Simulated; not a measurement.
# Run report: Mo6HCN3, single-point calculation

- system: Mo6HCN3 (slab, 11 atoms in the cell)
- method: DFT, PBE, plane waves, PAW, Ueff = 1 eV on Mo d, no spin polarisation

The structure derives from an entry of the Crystallography Open Database.

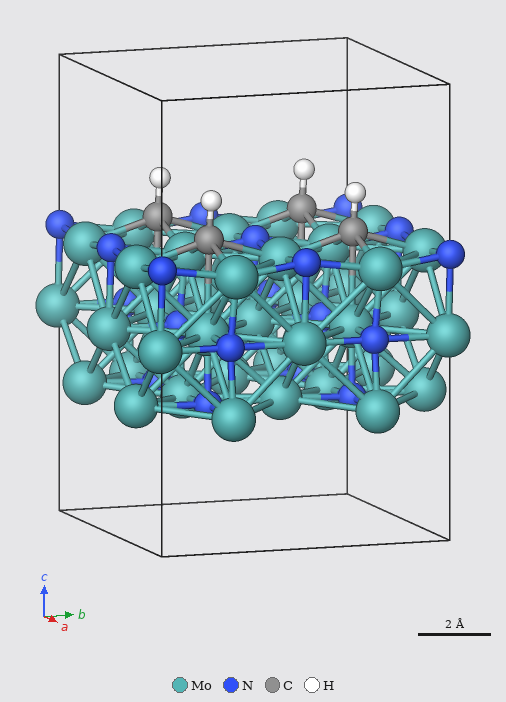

Figure 1. The structure (ball-and-stick view of the 2 × 2 repeat of the cell, with the vacuum cut short, seen slightly off an axis). An atom can appear more than once, as a periodic image.

## The input
```yaml
crystal:
  lattice:
    - [4.2534411091, 0.0, 0.0]
    - [0.0, 4.2534411091, 0.0]
    - [0.0, 0.0, 24.2862380222]
  atoms:
    - { symbol: Mo, position: [0.0, 0.5, 0.3499924522] }
    - { symbol: "N", position: [0.5, 0.5, 0.3535239778] }
    - { symbol: Mo, position: [0.5, 0.0, 0.3570555034] }
    - { symbol: Mo, position: [-0.0237791003, -0.0018903346, 0.4327939827] }
    - { symbol: "N", position: [-0.0163160843, 0.4824133979, 0.433055659] }
    - { symbol: Mo, position: [0.4988135323, 0.4945740336, 0.4359289359] }
    - { symbol: Mo, position: [0.5033103323, 0.0027936063, 0.5185697713] }
    - { symbol: "N", position: [0.0011457841, 0.004541442, 0.5273182214] }
    - { symbol: Mo, position: [0.029266467, 0.5079519693, 0.5159552208] }
    - { symbol: C, position: [0.5105065388, 0.5021612524, 0.5454234873] }
    - { symbol: H, position: [0.5338094385, 0.5100464427, 0.5911555276] }
basis:
  ecutwfc: 420
kpoints:
  mp_grid: { grid: [7, 7, 1] }
hamiltonian:
  xc: pbe
  hubbard: { sites: [{ species: Mo, l: d, u_eff: 1.0 }], double_counting: amf }
scf:
  occupations: { method: gaussian, width: 0.1 }
  convergence: { dr2_threshold: 0.0001 }
output:
  forces: true
  eigenvalues: true
efield:
  axis: 3
  dipole_correction: true
  ramp_width: 0.04
```

Launch command:
```bash
dft run input.yaml --threads 2 --pin off --max-ram 5120MiB --backend cpu --events-out ev --progress --plain --runs-dir out
```

## Log
```
Warning: scf.convergence.dr2_threshold = 1e-4 eV is looser than this run's default, which is 1e-7 eV or tighter. The error in the forces grows as the threshold's square root, so leave the key out unless less accurate forces are enough
Mo: projections on atomic orbitals take those of the free atom [Ar 3d10] 4s2 4p6 4d5 5s1, of charge +0.00 (hamiltonian.pseudopotentials.projection_atoms); the dataset's partial waves leave at most 6.0e-6 of an orbital's norm unspanned inside its sphere
N: projections on atomic orbitals take those of the free atom [He] 2s2 2p3, of charge +0.00 (hamiltonian.pseudopotentials.projection_atoms); the dataset's partial waves leave at most 9.3e-9 of an orbital's norm unspanned inside its sphere
C: projections on atomic orbitals take those of the free atom [He] 2s2 2p2, of charge +0.00 (hamiltonian.pseudopotentials.projection_atoms); the dataset's partial waves leave at most 3.7e-9 of an orbital's norm unspanned inside its sphere
H: projections on atomic orbitals take those of the free atom 1s1, of charge +0.00 (hamiltonian.pseudopotentials.projection_atoms); the dataset's partial waves leave at most 1.2e-11 of an orbital's norm unspanned inside its sphere
Engine: dft, x86_64-unknown-linux-gnu
Pseudopotentials: kind: paw
Pseudopotential: Mo, paw, valence charge 14, recommended cutoff 420 eV (normal), Mo.paw
Pseudopotential: N, paw, valence charge 5, recommended cutoff 420 eV (normal), N.paw
Pseudopotential: C, paw, valence charge 4, recommended cutoff 420 eV (normal), C.paw
Pseudopotential: H, paw, valence charge 1, recommended cutoff 420 eV (normal), H.paw
Functional definition: PBE
  parameter kappa = 0.804
  parameter beta = 0.06672455060314922
  exchange = pbe_x(kappa = kappa, mu = beta*pi^2/3)
  correlation = pbe_c(beta = beta)
Crystal: 11 atoms, lattice volume = 439.381 Å³
Basis set: ecut = 420 eV, 8537 PW (Γ), exchange–correlation on 60×60×360 points (8 copies of the dense FFT grid, shifted against one another)
Bands: 63, of which v1, the nominal top of the filled ones, is band 52 counted from 1 (51 counted from 0)
Symmetry: 1 space group operations
Space group: P1 (ITA 1), of the structure as read, at distance tolerance 7.6e-5 Å
k-points: 25 of 49 (time reversal used)
Non-local potential: Mo, projectors of the file, l = 0: 3, l = 1: 2, l = 2: 2, l = 3: 1
Non-local potential: N, projectors of the file, l = 0: 2, l = 1: 2, l = 2: 1
Non-local potential: C, projectors of the file, l = 0: 2, l = 1: 2, l = 2: 1
Non-local potential: H, projectors of the file, l = 0: 2, l = 1: 1
PAW form: soft (Blöchl's): semilocal exchange-correlation on the pseudo side does not see the compensation charge
PAW one-centre angular grid: Mo, 590 points (default); XC on 64 Gauss nodes
PAW one-centre angular grid: N, 110 points (default); XC on 64 Gauss nodes
PAW one-centre angular grid: C, 110 points (default); XC on 64 Gauss nodes
PAW one-centre angular grid: H, 110 points (default); XC on 64 Gauss nodes
Initial density: superposition of atomic densities (neutral atoms: chi_scale 0, normalization atom)
Initial wavefunctions: pseudopotential atomic-orbital guess
Functional: x = pbe(κ = 0.804, μ = 0.2195149727645171), c = pbe(β = 0.06672455060314922)
SCF iter   1: F=—  HF=-31168.652129 eV  |F-HF|=—  |Δ(HF+E_count)|=         —  Δρ=1.01e-1  dr2=7.38e1  ethr=3.10e-3  p=0.000 e·Å  D=3.64e-7 V/Å  ΔV_dip=-0.00 eV  dr2_dipole=2.30e0  V_vac-E_F(+/−)=5.44/5.44 eV  ⟨swp⟩=9.4  Hψ=7900  notcnv=0
efield: sawtooth ramp at fractional position 0.9506 (placed from the atoms, in the widest stretch of the axis that holds none; the zero of the levels goes with the place), width 0.0400; the density the first Hamiltonian is built on has a dipole p = 0.000 e·Å; the dipole correction subtracts the counter field D = 3.64e-7 V/Å, which shifts the + side's vacuum level by -0.00 eV against the − side's; the planar-averaged density in the ramp window peaks in size at 1.9e-6 e/Å³
preconditioner: auto → LDOS  [metal: Δε(μ)=0.013 eV  Ē_g=8.313 eV  σ=0.100 eV  W_gap=0.07  n_scr=80 (ndim 8)  ℏωp=13.3 eV  f_vac=0.642  D(μ)=8.19/eV (n_scr^D=50)  β→1.0]
SCF iter   2: F=—  HF=-31157.636987 eV  |F-HF|=—  |Δ(HF+E_count)|=    1.10e1  Δρ=7.76e-2  dr2=2.60e1  ethr=3.10e-3  p=0.085 e·Å  D=3.48e-2 V/Å  ΔV_dip=-0.85 eV  dr2_dipole=1.65e-2  V_vac-E_F(+/−)=3.79/4.64 eV  ⟨swp⟩=4.5  Hψ=4580  notcnv=0  defer=57
SCF iter   3: F=—  HF=-31153.736741 eV  |F-HF|=—  |Δ(HF+E_count)|=    3.90e0  Δρ=2.50e-2  dr2=3.95e0  ethr=3.10e-3  p=0.066 e·Å  D=2.71e-2 V/Å  ΔV_dip=-0.66 eV  dr2_dipole=1.32e-3  V_vac-E_F(+/−)=3.90/4.56 eV  ⟨swp⟩=3.6  Hψ=3619  notcnv=0  defer=61
SCF iter   4: F=—  HF=-31153.124529 eV  |F-HF|=—  |Δ(HF+E_count)|=   6.12e-1  Δρ=1.11e-2  dr2=8.28e-1  ethr=3.10e-3  p=0.070 e·Å  D=2.87e-2 V/Å  ΔV_dip=-0.70 eV  dr2_dipole=1.22e-2  V_vac-E_F(+/−)=3.64/4.33 eV  ⟨swp⟩=2.2  Hψ=2704  notcnv=0  defer=54
SCF iter   5: F=—  HF=-31153.046426 eV  |F-HF|=—  |Δ(HF+E_count)|=   7.81e-2  Δρ=5.50e-3  dr2=1.78e-1  ethr=7.96e-4  p=0.073 e·Å  D=2.99e-2 V/Å  ΔV_dip=-0.73 eV  dr2_dipole=7.40e-4  V_vac-E_F(+/−)=3.42/4.15 eV  ⟨swp⟩=2.2  Hψ=2520  notcnv=0  defer=54
SCF iter   6: F=—  HF=-31153.040855 eV  |F-HF|=—  |Δ(HF+E_count)|=   5.57e-3  Δρ=3.31e-3  dr2=6.74e-2  ethr=1.71e-4  p=0.071 e·Å  D=2.93e-2 V/Å  ΔV_dip=-0.71 eV  dr2_dipole=1.88e-6  V_vac-E_F(+/−)=3.35/4.07 eV  ⟨swp⟩=2.0  Hψ=2133  notcnv=0  defer=54
SCF iter   7: F=—  HF=-31153.036394 eV  |F-HF|=—  |Δ(HF+E_count)|=   4.46e-3  Δρ=1.83e-3  dr2=1.49e-2  ethr=6.48e-5  p=0.070 e·Å  D=2.88e-2 V/Å  ΔV_dip=-0.70 eV  dr2_dipole=2.92e-4  V_vac-E_F(+/−)=3.32/4.02 eV  ⟨swp⟩=2.0  Hψ=2155  notcnv=0  defer=54
SCF iter   8: F=—  HF=-31153.036090 eV  |F-HF|=—  |Δ(HF+E_count)|=   3.04e-4  Δρ=1.26e-3  dr2=7.86e-3  ethr=1.44e-5  p=0.072 e·Å  D=2.96e-2 V/Å  ΔV_dip=-0.72 eV  dr2_dipole=1.91e-4  V_vac-E_F(+/−)=3.32/4.03 eV  ⟨swp⟩=2.0  Hψ=2204  notcnv=0  defer=54
SCF iter   9: F=—  HF=-31153.035884 eV  |F-HF|=—  |Δ(HF+E_count)|=   2.06e-4  Δρ=7.91e-4  dr2=2.14e-3  ethr=7.55e-6  p=0.073 e·Å  D=3.02e-2 V/Å  ΔV_dip=-0.73 eV  dr2_dipole=2.39e-5  V_vac-E_F(+/−)=3.32/4.05 eV  ⟨swp⟩=2.0  Hψ=2078  notcnv=0  defer=54
SCF iter  10: F=—  HF=-31153.036106 eV  |F-HF|=—  |Δ(HF+E_count)|=   2.22e-4  Δρ=5.21e-4  dr2=8.33e-4  ethr=2.05e-6  p=0.073 e·Å  D=3.03e-2 V/Å  ΔV_dip=-0.73 eV  dr2_dipole=1.31e-6  V_vac-E_F(+/−)=3.32/4.06 eV  ⟨swp⟩=2.1  Hψ=2329  notcnv=0  defer=56
SCF iter  11: F=—  HF=-31153.036282 eV  |F-HF|=—  |Δ(HF+E_count)|=   1.76e-4  Δρ=3.24e-4  dr2=4.02e-4  ethr=8.01e-7  p=0.073 e·Å  D=3.02e-2 V/Å  ΔV_dip=-0.73 eV  dr2_dipole=2.10e-5  V_vac-E_F(+/−)=3.33/4.06 eV  ⟨swp⟩=2.0  Hψ=2262  notcnv=0  defer=56
SCF iter  12: F=-31153.036370 eV  HF=-31153.036366 eV  |F-HF|=4.08e-6  |Δ(HF+E_count)|=   8.40e-5  Δρ=1.48e-4  dr2=8.02e-5  ethr=9.62e-8  p=0.073 e·Å  D=3.01e-2 V/Å  ΔV_dip=-0.73 eV  dr2_dipole=4.52e-6  V_vac-E_F(+/−)=3.33/4.06 eV  ⟨swp⟩=15.5  Hψ=9134  notcnv=0
SCF 1 converged in 12 iterations: F = -31153.036370 eV  dr2 = 8.02e-5
  greatest PAW one-centre occupation: 0.998 electrons in one spin orbital (limit 2), on the Mo atom at site 2 (counted from 0), in its partial waves of l = 0
```

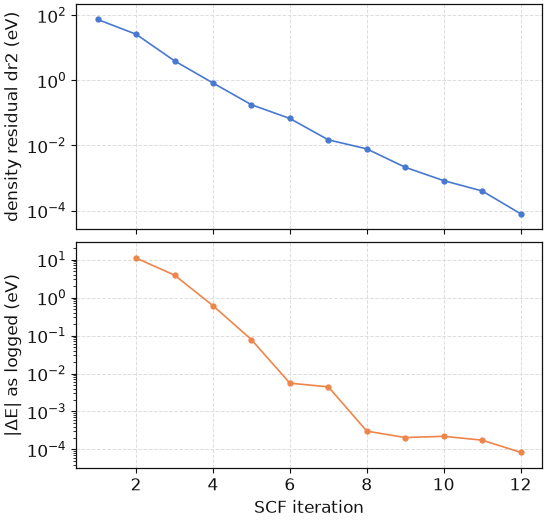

Figure 2. Convergence of the self-consistent field: density residual dr2 and size of the energy change against the SCF iteration. The residual falls at every step.

```
SCF converged after 12 iterations
Free energy (F): -31153.036370 eV
Harris-Foulkes:  -31153.036366 eV  (|F-HF|=4.08e-6)
Internal energy: -31153.000151 eV  (E = F + TS)
E sigma→0 (E₀):  -31153.018261 eV
Entropy (-TS):   -0.036219 eV (-3.293 meV/atom)
Fermi energy:    2.687088 eV
Dipole field:    D = 0.032030 V/Å  (p = 0.077774 e·Å, saw-weighted, corrected)
Work function:   Φ+ = 3.3047 eV   Φ− = 4.0826 eV
Levels:          The Fermi level and band energies are counted from a zero that moves with the ramp; work functions are not
--- Per-component energies (eV) ---
  E_band       = -2055.578372
  E_kinetic    = 3130.682090
  E_local      = -128048.371515  (includes V_loc(G=0)·N_el)
  E_nonlocal   = 1021.455774
  E_hartree    = 62215.073653
  E_xc         = -1331.585589
  E_vxc        = -1665.566743  (∫ρ·V_xc dr)
  E_hubbard    = -0.158460  (on-site DFT+U / exact-exchange correction)
  E_vhub       = -0.316992  (the Hubbard potential's part of the band-sum identity)
  E_paw        = -19687.311741  (= ΣΔE_a)
  E_vpaw       = -925.467695  (= ΣTr[D̂ρ^β])
  E_aug_tail   = -0.000740  (compensation charges beyond the density's cutoff)
  E_efield     = 0.001246  (sawtooth field / dipole correction)
  E_vefield    = 2.377548  (∫n·V_field dr)
  E_ewald      = 51547.215132
  E_smearing   = -0.036219  (= −TS)
  E_closure    = 0.000000  (closes the sum)
  Σ components = -31153.036370   (vs F -31153.036370, Δ=0.00e0)
DFT+U double counting: amf (around mean field; hamiltonian.hubbard.double_counting)
--- Forces (eV/Å), atoms counted from 1 ---
  atom   1  Mo     0.15209104     0.13700102     1.96547357
  atom   2  N     -0.15579581     0.00149416    -2.32932341
  atom   3  Mo    -0.01981371    -0.10847545     0.32301294
  atom   4  Mo     0.00155870    -0.02611799     0.02399789
  atom   5  N      0.05217533    -0.02268735    -0.03383655
  atom   6  Mo    -0.02467876     0.00743520     0.09801501
  atom   7  Mo     0.00744920     0.00513581    -0.05772370
  atom   8  N      0.01021299     0.01900283     0.01369309
  atom   9  Mo    -0.01939066    -0.00071958     0.02640913
  atom  10  C      0.00077318    -0.01000459    -0.05551752
  atom  11  H     -0.00543183    -0.00306500     0.03084211
  max |Σ_I F_I| component: 5.04e-3 eV/Å
--- Band table (eV; the first three rows and the last of 25) ---
  k-point 0: bands = ["-59.3966", "-59.0282", "-58.9544", "-58.8451", "-58.8177", "-58.5232", "-33.7259", "-33.6938", "-33.6478", "-33.4792", "-33.4047", "-33.3156", "-33.2159", "-33.1631", "-33.0809", "-32.9566", "-32.9361", "-32.8837", "-32.7974", "-32.6851", "-32.6627", "-32.4991", "-32.4917", "-32.3696", "-14.7882", "-13.6288", "-13.4590", "-9.8556", "-4.4165", "-4.0703", "-3.2876", "-2.9835", "-2.4227", "-2.3798", "-2.2280", "-2.1213", "-2.0266", "-1.8216", "-1.7820", "-1.6958", "-0.9378", "-0.8979", "-0.6546", "-0.5342", "0.3288", "0.5728", "0.6399", "1.2272", "1.3500", "1.8122", "2.2131", "2.3752", "2.6021", "2.7628", "3.2681", "3.4044", "3.4583", "3.7664", "4.2161", "4.4452", "4.4870", "4.8417", "5.0052"]
  k-point 1: bands = ["-59.3956", "-59.0253", "-58.9533", "-58.8491", "-58.8182", "-58.5241", "-33.7242", "-33.6889", "-33.6400", "-33.5076", "-33.3982", "-33.2771", "-33.2131", "-33.1768", "-33.0984", "-32.9663", "-32.9360", "-32.8543", "-32.8155", "-32.7177", "-32.6492", "-32.5078", "-32.4839", "-32.3746", "-14.6714", "-13.5120", "-13.3445", "-9.7782", "-4.3889", "-4.1794", "-3.5612", "-3.4491", "-2.5245", "-2.5002", "-2.3913", "-2.1580", "-2.1423", "-1.9809", "-1.7128", "-1.6156", "-1.0518", "-0.8870", "-0.6658", "-0.2442", "-0.0302", "0.5385", "0.9089", "1.2768", "1.3581", "1.7345", "1.9294", "2.3795", "2.6598", "2.8646", "3.1168", "3.2981", "3.7602", "4.0173", "4.2719", "4.6066", "4.6476", "4.7561", "4.8853"]
  k-point 2: bands = ["-59.3935", "-59.0186", "-58.9501", "-58.8591", "-58.8194", "-58.5261", "-33.7199", "-33.6848", "-33.6255", "-33.5374", "-33.3773", "-33.2320", "-33.2140", "-33.1764", "-33.1317", "-32.9810", "-32.9429", "-32.8599", "-32.8067", "-32.7492", "-32.6537", "-32.5425", "-32.4552", "-32.3860", "-14.3898", "-13.2299", "-13.0678", "-9.6006", "-4.5917", "-4.4667", "-4.2031", "-3.7079", "-3.3516", "-3.2416", "-2.4820", "-2.3999", "-2.3354", "-2.1443", "-1.6213", "-1.4629", "-0.8625", "-0.7946", "-0.5000", "-0.0979", "-0.0370", "0.5675", "1.0494", "1.2198", "1.6925", "1.7628", "2.1870", "2.3226", "2.4126", "2.8684", "3.0653", "3.2956", "3.6845", "3.8736", "4.1200", "4.3684", "4.4161", "4.5825", "4.8794"]
  k-point 24: bands = ["-59.3904", "-59.0067", "-58.9640", "-58.8489", "-58.8270", "-58.5304", "-33.8221", "-33.7021", "-33.5847", "-33.4971", "-33.3911", "-33.2717", "-33.1855", "-33.1726", "-33.0712", "-33.0415", "-32.9432", "-32.8920", "-32.8323", "-32.6581", "-32.6336", "-32.5843", "-32.4431", "-32.3923", "-14.0187", "-12.8925", "-12.6749", "-9.4246", "-5.4535", "-4.9739", "-4.1113", "-4.0369", "-3.9417", "-3.7595", "-3.0093", "-2.9473", "-2.7322", "-2.5805", "-1.6144", "-1.2290", "-0.8705", "-0.5969", "-0.1454", "0.0769", "0.2831", "0.4325", "0.7204", "1.3312", "1.6080", "2.0232", "2.3920", "2.7129", "2.8298", "2.9829", "3.1943", "3.3960", "3.5468", "3.7465", "4.0098", "4.1725", "4.3257", "4.4123", "4.7129"]
Occupation matrices written to [file]
```

## Results in brief

| quantity | value |
| --- | --- |
| outcome | converged |
| electrons treated | 104 |
| free energy | −31153.0364 eV |
| Fermi energy | 2.687 eV |
| gap on the k-point mesh | none (metallic) |
| largest force (length of the vector) | 2.335 eV/Å |
| hardware | 2 threads of AMD EPYC (Zen 3), 24 GiB of memory available, shared host |
| wall time | 39 s (CPU time 78 s) |
| peak memory | 1.3 GiB |

## Remarks

Settings chosen away from the usual ones: scf.convergence.dr2_threshold set to 0.0001; hamiltonian.hubbard set to {"sites": [{"species": "Mo", "l": "d", "u_eff": 1.0}], "double_counting": "amf"}. These settings are looser than, or depart from, a standard set-up, so the numbers are not reference values for this system. Warnings of the run: the SCF threshold is loose for the printed forces.
